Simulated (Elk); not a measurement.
The calculation's input:

```
tasks
  0
  33
  43
  53

xctype
  20

rgkmax
  10.0

gmaxvr
  20.0

lmaxapw
  10

lmaxo
  8

nrmtscf
  1.5

nxlo
  2

lorbcnd
  .true.

nempty
  8

epspot
  1e-06

epsengy
  1e-05

maxscl
  120

stype
  3

swidth
  0.001837466

tforce
  .true.

plot3d
  0 0 0
  1 0 0
  0 1 0
  0 0 1
  15 15 23

tshift
  .false.

sppath
  './'

avec
  3.15811691352 -4.67228548218 0.00000000000
  3.15811691352 4.67228548218 0.00000000000
  0.00000000000 0.00000000000 8.40363286320

atoms
  2
  'Hf.in'
  1
  0.0000000000 0.0000000000 0.0000000000   0.000 0.000 0.000
  'Mo.in'
  1
  0.5000000000 0.5000000000 0.5000000000   0.000 0.000 0.000

ngridk
  10 10 6
```

Run with:

```sh
OMP_NUM_THREADS=4 elk
```

Below, planes, directions and counts refer to the conventional cell (a = 3.34 Å, b = 4.94 Å, c = 4.45 Å, α = 90.00°, β = 90.00°, γ = 90.00°).

Space group Cmmm; a structure from a database of computed crystals, not necessarily the ambient phase.

These are results of Elk Kohn-Sham DFT of a periodic cell, PBE, APW+lo converged (Elk 11.2.3 (patched build)), not measurements.

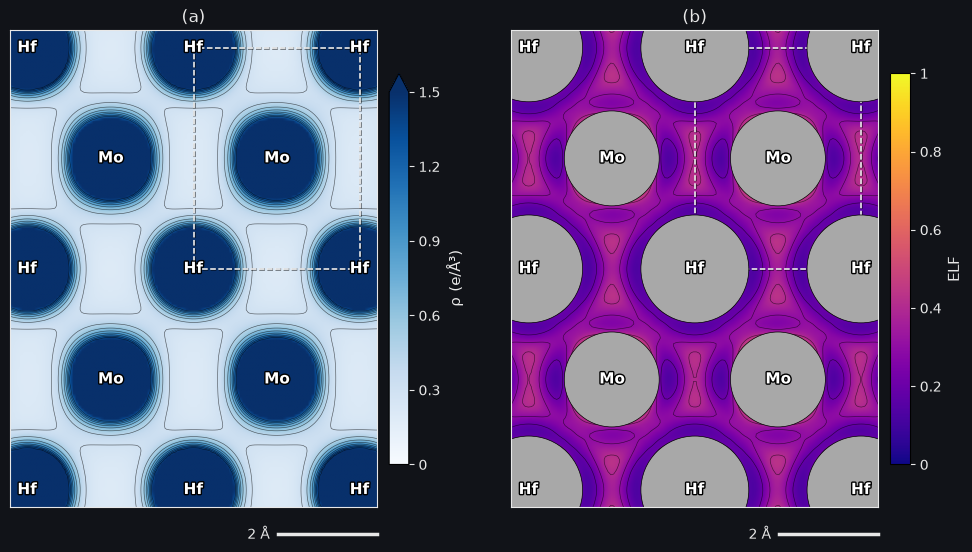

HfMo. (a) total electron density; (b) electron localisation function on the (010) plane of the conventional cell. Grey discs cover the atomic cores in the ELF map.

### Interpret the plot.

Atoms in the plane: Hf and Mo. Hf–Mo (2.78 Å): ρ at the midpoint is about 0.33 e/Å³; the ELF is about 0.25 at the midpoint; no localised pair shows between them. Between the atoms the lowest density in this plane is 0.2 e/Å³.

The PBE single point behind this (2 atoms in its input) took 97 s (wall time) on 4 threads of Arm Neoverse V2. The host was shared with other jobs.
